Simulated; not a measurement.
# Atoms in HfNBr

HfNBr in the orthorhombic space group Pmmn, with a = 3.514 Å, b = 4.067 Å and c = 8.426 Å. The picture shows the structure after relaxing cell and atoms with LDA.

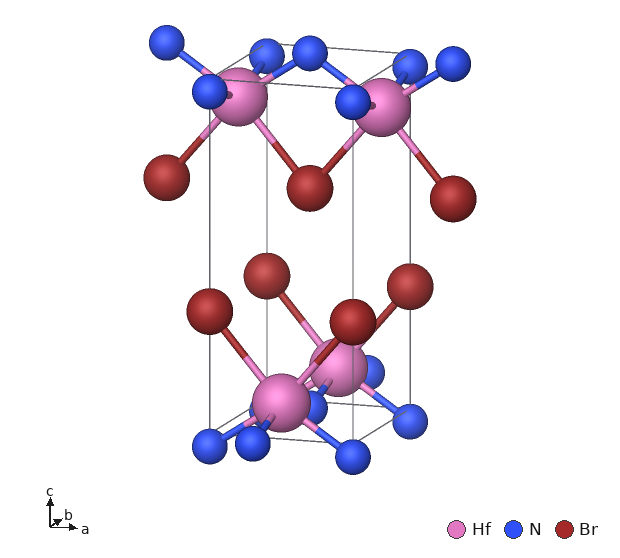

The frame is the conventional cell. Atoms beyond the cell are drawn where they complete the neighbours of those inside.

Around each Hf lie four N and two Br, four at 2.10–2.11 Å and two at 2.70 Å. Each N is bound to four Hf. Each Br is bound to two Hf. The bonds drawn link the atoms into layers; none run from one layer to the next.

With 2 formula units in a cell of 120.4 Å³ the density is 7.51 g/cm³. Whether HfNBr takes this structure at room conditions isn't tested here.

Measured cost: 70 s on 1 thread of AMD EPYC 7R43 (Zen 3), shared host (cell relaxation, LDA, HfBrN, 6 atoms, k-mesh 8×7×3, cutoff 420 eV).
